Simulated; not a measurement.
# Thermal expansion of Pt

Pt (space group Fm3̄m, No. 225); a = 3.893 Å. Computed with LDA phonons from the program in the quasi-harmonic approximation.

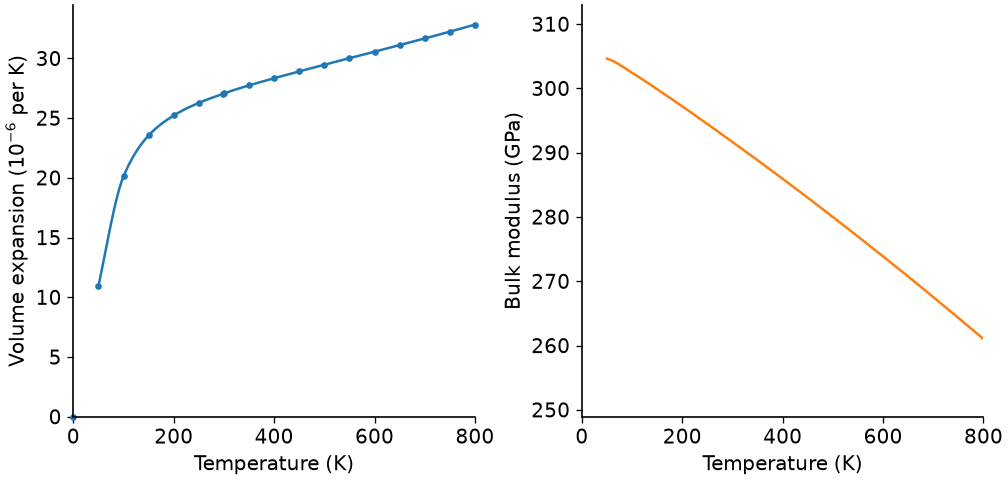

At 300 K the volume grows by 27.1 × 10⁻⁶ per kelvin, which is 9.0 × 10⁻⁶ for a length. The bulk modulus falls from 305 GPa near 0 K to 261 GPa at 800 K. The quasi-harmonic approximation behind this lets the phonons depend on the volume and on nothing else, which fails near melting.

Cost of the run (DFPT phonons and thermal expansion, LDA, Pt, 1 atom, k-mesh 20×20×20, cutoff 487.2 eV, q-mesh 4×4×4): 8 min of wall time on 8 threads of Arm Neoverse V2, shared host.
